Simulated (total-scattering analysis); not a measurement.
# Pair distribution function of amorphous ZnSe

300 atoms of amorphous ZnSe at 300 K were simulated by classical molecular dynamics, Stillinger-Weber II-VI potential (Zhou et al., Phys. Rev. B 88, 085309 (2013)). The density is 4.93 g/cm³. All curves are averages over 8.0 ps. How it was made: 300 atoms placed at random at 5.1 g/cm³, melted at 2600 K for 8 ps, cooled at 200 K/ps. So fast a quench leaves no time for crystals.

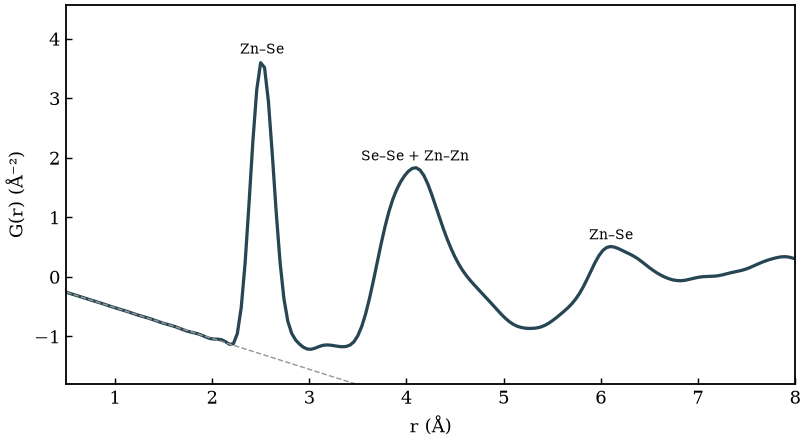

Here the peak at 2.51 Å comes mainly from Zn–Se pairs, that at 4.09 Å from Se–Se and Zn–Zn pairs together and that at 6.11 Å from Zn–Se pairs. The dashed line is −4πρ₀r, with 0.0412 atoms per Å³; G(r) runs along it at small r, where there are no pairs. The curve includes the broadening of a measurement up to Q = 25 Å⁻¹ with a Lorch window. It is the one for X-rays.

Measured cost: 12 s on 1 thread of AMD EPYC 9R45 (Zen 5), shared host (LAMMPS, dynamics of 33700 steps in all, ZnSe, 300 atoms).
